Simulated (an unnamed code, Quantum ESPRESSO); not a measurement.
**RbCl (Pm-3m): faulty phonon inputs**

Aim: a sound run on RbCl (Pm-3m), then inputs with one fault each.

Program: Quantum ESPRESSO 7.5. Level of theory: DFT LDA, scalar-relativistic, plane waves, GBRV ultrasoft pseudopotentials. Results are calculated unless marked as measured.

**1. The structure**

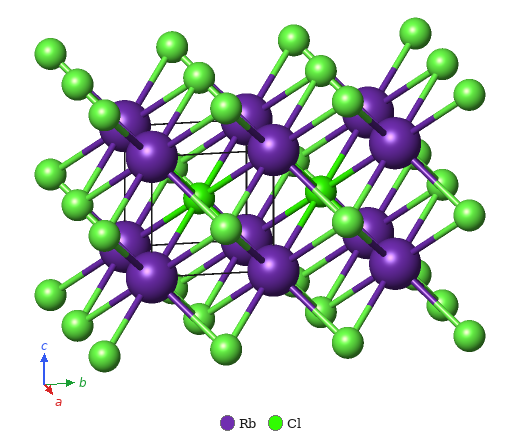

Start, viewed slightly off an axis; rubidium purple, chlorine green. 1×2×1 cells are drawn. Some periodic images of atoms are drawn too.

**2. Self-consistent run for the response**

The response is built on this ground state, so it is converged far tighter than an energy would need. With a gap, occupations are fixed, which also allows the response to an electric field.

Input file scf.in:

```
&control
   calculation = 'scf'
   prefix = 'x'
   outdir = './tmp'
   pseudo_dir = './pseudo'
   tprnfor = .true.
   tstress = .true.
/
&system
   ibrav = 1
   celldm(1) = 7.14872416
   nat = 2
   ntyp = 2
   ecutwfc = 40.0
   ecutrho = 240.0
   occupations = 'fixed'
   nbnd = 10
/
&electrons
   conv_thr = 1.0d-12
   mixing_beta = 0.7
   electron_maxstep = 100
/
ATOMIC_SPECIES
 Rb     85.4678  Rb.upf
 Cl     35.4500  Cl.upf
ATOMIC_POSITIONS crystal
 Rb     0.000000000   0.000000000   0.000000000
 Cl     0.500000000   0.500000000   0.500000000
K_POINTS automatic
 6 6 6 0 0 0
```

Launch:

```
$ OMP_NUM_THREADS=1 mpirun -n 4 pw.x -nk 4 -in scf.in > scf.out
```

What it wrote:

```text
[banners, grids, parts of the stress and lines that vanish by symmetry left out]
Program PWSCF v.7.5
     bravais-lattice index     =            1
     lattice parameter (alat)  =       7.1487  a.u.
[...]
kinetic-energy cutoff     =      40.0000  Ry
     charge density cutoff     =     240.0000  Ry
     scf convergence threshold =      1.0E-12
[...]
Exchange-correlation=  SLA  PZ   NOGX NOGC
                           (   1   1   0   0   0   0   0)
[...]
48 Sym. Ops., with inversion, found
[...]
number of k points=    20
[...]
End of self-consistent calculation
[...]
highest occupied, lowest unoccupied level (ev):     3.4770    8.5856
!    total energy              =     -86.84015979 Ry
[...]
convergence has been achieved in  10 iterations
[...]
atom    1 type  1   force =     0.00000000    0.00000000    0.00000000
     atom    2 type  2   force =     0.00000000    0.00000000    0.00000000
     Total force =     0.000000     Total SCF correction =     0.000000
[...]
total   stress  (Ry/bohr**3)                   (kbar)     P=        0.02
[...]
XML data file, charge density, pseudopotentials, collected wavefunctions

   JOB DONE.
```

Run time: 3.2 s. Hardware: 4 MPI ranks of Arm Neoverse V1, shared host.

This step gave:

```
volume per atom   : 27.07 Å³
pressure          : 0.002 GPa
gap on the k-mesh : 5.109 eV
```

The cell stands at 0.002 GPa, close enough for phonons.

**3. Phonons on a q mesh**

Linear response treats each wavevector in the unit cell, with no supercell; the 2×2×2 mesh fixes the range of the force constants to be had.

Input file ph.in:

```
phonons
&inputph
   prefix = 'x'
   outdir = './tmp'
   fildyn = 'x.dyn'
   tr2_ph = 1.0d-18
   epsil = .true.
   ldisp = .true.
   nq1 = 2
   nq2 = 2
   nq3 = 2
/
```

Launch:

```
$ OMP_NUM_THREADS=1 mpirun -n 4 ph.x -nk 4 -in ph.in > ph.out
```

What it wrote:

```text
[banners, grids, parts of the stress and lines that vanish by symmetry left out]
[banner, memory and clock lines left out]
Program PHONON v.7.5

     ./tmp/x.save/

     IMPORTANT: XC functional enforced from input :
     Exchange-correlation= PZ
                           (   1   1   0   0   0   0   0)
     Any further DFT definition will be discarded
     Please, verify this is what you really want

     G-vector sticks info

     negative rho (up, down):  7.855E-02 0.000E+00
     Reading collected, re-writing distributed wavefunctions in ./tmp/

     Dynamical matrices for ( 2, 2, 2)  uniform grid of q-points
     (   4 q-points):
       N         xq(1)         xq(2)         xq(3)
       1   0.000000000   0.000000000   0.000000000
       2   0.000000000   0.000000000  -0.500000000
[...]
Number and degeneracy of irreps per q-point
       N         xq(1)         xq(2)         xq(3)   N irreps
       1   0.000000000   0.000000000   0.000000000       2
        3   3
       2   0.000000000   0.000000000  -0.500000000       4
[...]
3   0.000000000  -0.500000000  -0.500000000       4
[...]
4  -0.500000000  -0.500000000  -0.500000000       2
        3   3

     Calculation of q =    0.0000000   0.0000000   0.0000000

     phonons

     bravais-lattice index     =            1
     lattice parameter (alat)  =       7.1487  a.u.
     unit-cell volume          =     365.3302 (a.u.)^3
     number of atoms/cell      =            2
     number of atomic types    =            2
     kinetic-energy cut-off    =      40.0000  Ry
     charge density cut-off    =     240.0000  Ry
     convergence threshold     =      1.0E-18
     beta                      =       0.7000
     number of iterations used =            4
     Exchange-correlation= PZ
                           (   1   1   0   0   0   0   0)

     celldm(1)=    7.14872  celldm(2)=    0.00000  celldm(3)=    0.00000
     celldm(4)=    0.00000  celldm(5)=    0.00000  celldm(6)=    0.00000

     crystal axes: (cart. coord. in units of alat)
               a(1) = (  1.0000  0.0000  0.0000 )
               a(2) = (  0.0000  1.0000  0.0000 )
               a(3) = (  0.0000  0.0000  1.0000 )

     reciprocal axes: (cart. coord. in units 2 pi/alat)
               b(1) = (  1.0000  0.0000  0.0000 )
               b(2) = (  0.0000  1.0000  0.0000 )
               b(3) = (  0.0000  0.0000  1.0000 )

     Atoms inside the unit cell:

     Cartesian axes

     site n.  atom      mass           positions (alat units)
        1  Rb     85.4678   tau(    1) = (    0.00000    0.00000    0.00000  )
        2  Cl     35.4500   tau(    2) = (    0.50000    0.50000    0.50000  )

     Computing dynamical matrix for
                    q = (   0.0000000   0.0000000   0.0000000 )

     49 Sym.Ops. (with q -> -q+G )

     G cutoff =  310.6766  (  22983 G-vectors)     FFT grid: ( 36, 36, 36)
     G cutoff =  207.1178  (  12533 G-vectors)  smooth grid: ( 30, 30, 30)
     number of k points=    20

     PseudoPot. # 1 for Rb read from file:
     ./pseudo/Rb.upf
     Pseudo is Ultrasoft + core correction, Zval =  9.0

     PseudoPot. # 2 for Cl read from file:
     ./pseudo/Cl.upf
     Pseudo is Ultrasoft + core correction, Zval =  7.0

     Mode symmetry, O_h (m-3m)  point group:

     Electric field:
     Dielectric constant
     Born effective charges in two ways

     Atomic displacements:
     There are    2 irreducible representations

     Representation     1      3 modes -  To be done

     Representation     2      3 modes -  To be done

     Alpha used in Ewald sum =   2.4000

     negative rho (up, down):  7.855E-02 0.000E+00

     Electric Fields Calculation

      thresh= 1.000E-02 alpha_mix =  0.700 |ddv_scf|^2 =  1.642E-07

      [... iterations left out ...]
      thresh= 4.005E-10 alpha_mix =  0.700 |ddv_scf|^2 =  1.807E-20

     End of electric fields calculation

          Dielectric constant in cartesian axis

          (       2.913309732       0.000000000       0.000000000 )
          (       0.000000000       2.913309732       0.000000000 )
          (       0.000000000       0.000000000       2.913309732 )

          Effective charges (d Force / dE) in cartesian axis without acoustic sum rule applied (asr)

           atom    1  Rb    Mean Z*:        1.23314
      Ex  (        1.23314        0.00000        0.00000 )
      Ey  (        0.00000        1.23314        0.00000 )
      Ez  (        0.00000        0.00000        1.23314 )
           atom    2  Cl    Mean Z*:       -1.23685
      Ex  (       -1.23685        0.00000        0.00000 )
      Ey  (        0.00000       -1.23685        0.00000 )
      Ez  (        0.00000        0.00000       -1.23685 )

          Effective charges Sum: Mean:       -0.00370
             -0.00370        0.00000        0.00000
              0.00000       -0.00370        0.00000
              0.00000        0.00000       -0.00370

          Effective charges (d Force / dE) in cartesian axis with asr applied:
           atom    1  Rb    Mean Z*:        1.23500
      E*x (        1.23500        0.00000        0.00000 )
      E*y (        0.00000        1.23500        0.00000 )
      E*z (        0.00000        0.00000        1.23500 )
           atom    2  Cl    Mean Z*:       -1.23500
      E*x (       -1.23500        0.00000        0.00000 )
      E*y (        0.00000       -1.23500        0.00000 )
      E*z (        0.00000        0.00000       -1.23500 )

     Representation #   1 modes #   1   2   3

     Self-consistent Calculation

[...]
[... iterations left out ...]
[...]
End of self-consistent calculation

     Convergence has been achieved

     Representation #   2 modes #   4   5   6

     Self-consistent Calculation

[...]
End of self-consistent calculation

     Convergence has been achieved

     Number of q in the star =    1
     List of q in the star:
[...]
Dielectric constant in cartesian axis

          (       2.913309732       0.000000000       0.000000000 )
          (       0.000000000       2.913309732       0.000000000 )
          (       0.000000000       0.000000000       2.913309732 )

          Effective charges (d Force / dE) in cartesian axis without acoustic sum rule applied (asr)

           atom    1  Rb    Mean Z*:        1.23314
      Ex  (        1.23314        0.00000        0.00000 )
      Ey  (        0.00000        1.23314        0.00000 )
      Ez  (        0.00000        0.00000        1.23314 )
           atom    2  Cl    Mean Z*:       -1.23685
      Ex  (       -1.23685        0.00000        0.00000 )
      Ey  (        0.00000       -1.23685        0.00000 )
      Ez  (        0.00000        0.00000       -1.23685 )

          Effective charges Sum: Mean:       -0.00370
             -0.00370        0.00000        0.00000
              0.00000       -0.00370        0.00000
              0.00000        0.00000       -0.00370

          Effective charges (d Force / dE) in cartesian axis with asr applied:
           atom    1  Rb    Mean Z*:        1.23500
      E*x (        1.23500        0.00000        0.00000 )
      E*y (        0.00000        1.23500        0.00000 )
      E*z (        0.00000        0.00000        1.23500 )
           atom    2  Cl    Mean Z*:       -1.23500
      E*x (       -1.23500        0.00000        0.00000 )
      E*y (        0.00000       -1.23500        0.00000 )
      E*z (        0.00000        0.00000       -1.23500 )

          Effective charges (d P / du) in cartesian axis

           atom      1Rb
      Px  (        1.23314        0.00000        0.00000 )
      Py  (        0.00000        1.23314        0.00000 )
      Pz  (        0.00000        0.00000        1.23314 )
           atom      2Cl
      Px  (       -1.23685        0.00000        0.00000 )
      Py  (        0.00000       -1.23685        0.00000 )
      Pz  (        0.00000        0.00000       -1.23685 )

     Diagonalizing the dynamical matrix

     q = (    0.000000000   0.000000000   0.000000000 )

 **************************************************************************
     freq (    1) =      -0.140050 [THz] =      -4.671571 [cm-1]
     freq (    2) =      -0.140050 [THz] =      -4.671571 [cm-1]
     freq (    3) =      -0.140050 [THz] =      -4.671571 [cm-1]
     freq (    4) =       3.610554 [THz] =     120.435124 [cm-1]
     freq (    5) =       3.610554 [THz] =     120.435124 [cm-1]
     freq (    6) =       3.610554 [THz] =     120.435124 [cm-1]
 **************************************************************************

     Mode symmetry, O_h (m-3m)  point group:

     freq (   1-   3) =         -4.7  [cm-1]   --> T_1u G_15  G_4- I
     freq (   4-   6) =        120.4  [cm-1]   --> T_1u G_15  G_4- I

     Calculation of q =    0.0000000   0.0000000  -0.5000000
     [... set-up and bands at k+q left out ...]

     Mode symmetry, D_4h(4/mmm) point group:

     Atomic displacements:
     There are    4 irreducible representations

[...]
Message from routine init_vloc:
     Interpolation table for Vloc re-allocated

     Alpha used in Ewald sum =   2.4000

     negative rho (up, down):  7.855E-02 0.000E+00

     Representation #   1 mode #   1

[...]
Convergence has been achieved

     Representation #   2 modes #   2   3

[...]
Convergence has been achieved

     Representation #   3 mode #   4

[...]
Convergence has been achieved

     Representation #   4 modes #   5   6

[...]
Convergence has been achieved

     Number of q in the star =    3
     List of q in the star:
[...]
Diagonalizing the dynamical matrix

     q = (    0.000000000   0.000000000  -0.500000000 )

[...]
freq (    1) =       1.813697 [THz] =      60.498410 [cm-1]
     freq (    2) =       1.813697 [THz] =      60.498410 [cm-1]
     freq (    3) =       3.144796 [THz] =     104.899108 [cm-1]
     freq (    4) =       3.144796 [THz] =     104.899108 [cm-1]
     freq (    5) =       3.395101 [THz] =     113.248365 [cm-1]
     freq (    6) =       5.029565 [THz] =     167.768219 [cm-1]
[...]
Mode symmetry, D_4h(4/mmm) point group:

     freq (   1-   2) =         60.5  [cm-1]   --> E_u  X_5' M_5'
     freq (   3-   4) =        104.9  [cm-1]   --> E_g  X_5  M_5
     freq (   5-   5) =        113.2  [cm-1]   --> A_2u X_4' M_4'
     freq (   6-   6) =        167.8  [cm-1]   --> A_1g X_1  M_1

     Calculation of q =    0.0000000  -0.5000000  -0.5000000
     [... set-up and bands at k+q left out ...]

     Mode symmetry, D_4h(4/mmm) point group:

     Atomic displacements:
     There are    4 irreducible representations

[...]
Alpha used in Ewald sum =   2.4000

     negative rho (up, down):  7.855E-02 0.000E+00

     Representation #   1 mode #   1

[...]
Convergence has been achieved

     Representation #   2 mode #   2

[...]
Convergence has been achieved

     Representation #   3 modes #   3   4

[...]
Convergence has been achieved

     Representation #   4 modes #   5   6

[...]
Convergence has been achieved

     Number of q in the star =    3
     List of q in the star:
[...]
3  -0.500000000   0.000000000  -0.500000000

     Diagonalizing the dynamical matrix

     q = (    0.000000000  -0.500000000  -0.500000000 )

[...]
freq (    1) =       1.662744 [THz] =      55.463155 [cm-1]
     freq (    2) =       2.365790 [THz] =      78.914275 [cm-1]
     freq (    3) =       2.365790 [THz] =      78.914275 [cm-1]
     freq (    4) =       2.870249 [THz] =      95.741191 [cm-1]
     freq (    5) =       4.467381 [THz] =     149.015782 [cm-1]
     freq (    6) =       4.467381 [THz] =     149.015782 [cm-1]
[...]
Mode symmetry, D_4h(4/mmm) point group:

     freq (   1-   1) =         55.5  [cm-1]   --> A_2u X_4' M_4'
     freq (   2-   3) =         78.9  [cm-1]   --> E_u  X_5' M_5'
     freq (   4-   4) =         95.7  [cm-1]   --> B_1u X_2' M_2'
     freq (   5-   6) =        149.0  [cm-1]   --> E_u  X_5' M_5'

     Calculation of q =   -0.5000000  -0.5000000  -0.5000000
     [... set-up and bands at k+q left out ...]

     Mode symmetry, O_h (m-3m)  point group:

     Atomic displacements:
     There are    2 irreducible representations

     Representation     1      3 modes -  To be done

     Representation     2      3 modes -  To be done

     Alpha used in Ewald sum =   2.4000

     negative rho (up, down):  7.855E-02 0.000E+00

     Representation #   1 modes #   1   2   3

     Self-consistent Calculation

[...]
[... iterations left out ...]
[...]
End of self-consistent calculation

     Convergence has been achieved

     Representation #   2 modes #   4   5   6

     Self-consistent Calculation

      thresh= 1.000E-02 alpha_mix =  0.700 |ddv_scf|^2 =  1.305E-06

      [... iterations left out ...]
      thresh= 1.421E-10 alpha_mix =  0.700 |ddv_scf|^2 =  1.213E-20

     End of self-consistent calculation

     Convergence has been achieved

     Number of q in the star =    1
     List of q in the star:
          1  -0.500000000  -0.500000000  -0.500000000

     Diagonalizing the dynamical matrix

     q = (   -0.500000000  -0.500000000  -0.500000000 )

 **************************************************************************
     freq (    1) =       2.589780 [THz] =      86.385764 [cm-1]
     freq (    2) =       2.589780 [THz] =      86.385764 [cm-1]
     freq (    3) =       2.589780 [THz] =      86.385764 [cm-1]
     freq (    4) =       4.332365 [THz] =     144.512140 [cm-1]
     freq (    5) =       4.332365 [THz] =     144.512140 [cm-1]
     freq (    6) =       4.332365 [THz] =     144.512140 [cm-1]
 **************************************************************************

     Mode symmetry, O_h (m-3m)  point group:

     freq (   1-   3) =         86.4  [cm-1]   --> T_1u G_15  G_4-
     freq (   4-   6) =        144.5  [cm-1]   --> T_2g G_25' G_5+
```

It took 2.5 min on 4 MPI ranks; 10 min of CPU time.

This step gave:

* miss of the charge sum rule: 0.003710 e
* largest acoustic frequency at the zone centre before the sum rule: -4.67 cm⁻¹
* highest optical zone-centre mode (no LO-TO term): 120.4 cm⁻¹
* lowest optical zone-centre mode: 120.4 cm⁻¹
* mean high-frequency dielectric constant: 2.913
* largest Born charge in size (third of the trace): 1.237 e
* lowest mode on the q mesh (acoustic ones at the zone centre apart): 55.46 cm⁻¹

Frequencies (cm⁻¹) at each irreducible wavevector; negative means imaginary. Frequencies by wavevector:

```tsv
q (fractions)	star	mode 1	mode 2	mode 3	mode 4	mode 5	mode 6
0 0 0	1	-4.67	-4.67	-4.67	120.4	120.4	120.4
0 0 -0.5	3	60.5	60.5	104.9	104.9	113.2	167.8
0 -0.5 -0.5	3	55.46	78.91	78.91	95.74	149	149
-0.5 -0.5 -0.5	1	86.39	86.39	86.39	144.5	144.5	144.5
```

Optical modes; normalised displacements of the dynamical-matrix file. Modes at Γ, with each element's share of the kinetic energy:

```tsv
mode	frequency (cm⁻¹)	symmetry	Rb %	Cl %
1	120.4	T1u	29	71
2	120.4	T1u	29	71
3	120.4	T1u	29	71
```

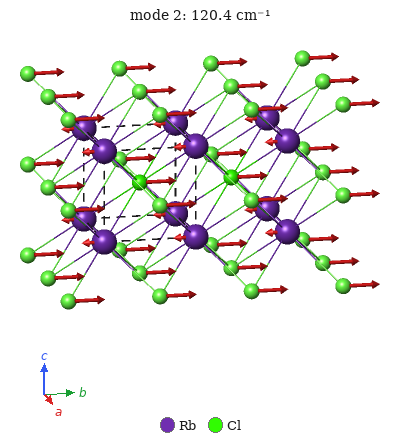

Displacement patterns of mode 2 at Γ; arrows are exaggerated. 1×2×1 cells are drawn. Some periodic images of atoms are drawn too.

Born charge (rows field, columns displacement), before the sum rule (e), principal values of the symmetric part by kind of site:

```tsv
atom	atoms with these values	low	middle	high	mean
Rb1	1	1.23	1.23	1.23	1.23
Cl2	1	-1.24	-1.24	-1.24	-1.24
```

In full for Cl2:

```
-1.24  0.00  0.00
 0.00 -1.24  0.00
 0.00  0.00 -1.24
```

High-frequency dielectric tensor:

```
2.91 0.00 0.00
0.00 2.91 0.00
0.00 0.00 2.91
```

The acoustic modes at Γ come out as far as 4.7 cm⁻¹ from zero, where they should vanish, a small numerical error; the Born charges miss their sum rule by 0.0037 e, which is good.

**4. Ground state: the stress asked of a hybrid functional under k-point pools**

scf.in: that of step 2 with these lines changed.

```diff
@@ -15,2 +15,3 @@
    ecutrho = 240.0
+   input_dft = 'pbe0'
    occupations = 'fixed'
@@ -19,5 +20,5 @@
 &electrons
-   conv_thr = 1.0d-12
+   conv_thr = 1.0d-10
    mixing_beta = 0.7
-   electron_maxstep = 100
+   electron_maxstep = 60
 /
@@ -30,2 +31,2 @@
 K_POINTS automatic
- 6 6 6 0 0 0
+ 2 2 2 0 0 0
```

Launch:

```
$ OMP_NUM_THREADS=1 mpirun -n 4 pw.x -nk 4 -in scf.in > scf.out
```

What it wrote:

```text
[banner, memory and clock lines left out]
Program PWSCF v.7.5

     IMPORTANT: XC functional enforced from input :
     Exchange-correlation= PBE0
                           (   6   4   8   4   0   0   0)
     EXX-fraction              =        0.25
     Any further DFT definition will be discarded
     Please, verify this is what you really want

     Message from routine setup :
     BEWARE: nonlinear core correction is not consistent with hybrid XC

 %%%%%%%%%%%%%%%%%%%%%%%%%%%%%%%%%%%%%%%%%%%%%%%%%%%%%%%%%%%%%%%%%%%%%%%%%%%%%%
     Error in routine setup (1):
     stress for hybrid functionals not available with pools
 %%%%%%%%%%%%%%%%%%%%%%%%%%%%%%%%%%%%%%%%%%%%%%%%%%%%%%%%%%%%%%%%%%%%%%%%%%%%%%

     stopping ...
[abort message of the MPI launcher left out]
[abort message of the MPI launcher left out]

```

Wall time 0.65 s (4 MPI ranks).

The program refused the input: “Error in routine setup (1): stress for hybrid functionals not available with pools”.

The fault: the stress asked of a hybrid functional under k-point pools.

Without stress or pools pw.x would run, but ph.x has no response for exact exchange either; displaced cells are the way.

**5. What came out**

| Item | Value |
| --- | --- |
| The stress asked of a hybrid functional under k-point pools (pw.x) | refused: Error in routine setup (1): stress for hybrid functionals not available with pools |

In words: An error message ends the chain for the stress asked of a hybrid functional under k-point pools.

[Host names and launcher messages were left out of these logs when they were recorded.]

[Logs are printed without paths, hosts, clocks, repeated set-up lines and the standing remarks that a program may print on its own settings, such as how far it seeks lower states.]

[Hosts, paths, dates, database ids (printed as entryN), source tags and the programs' standing remarks are cut or masked in the printed files.]
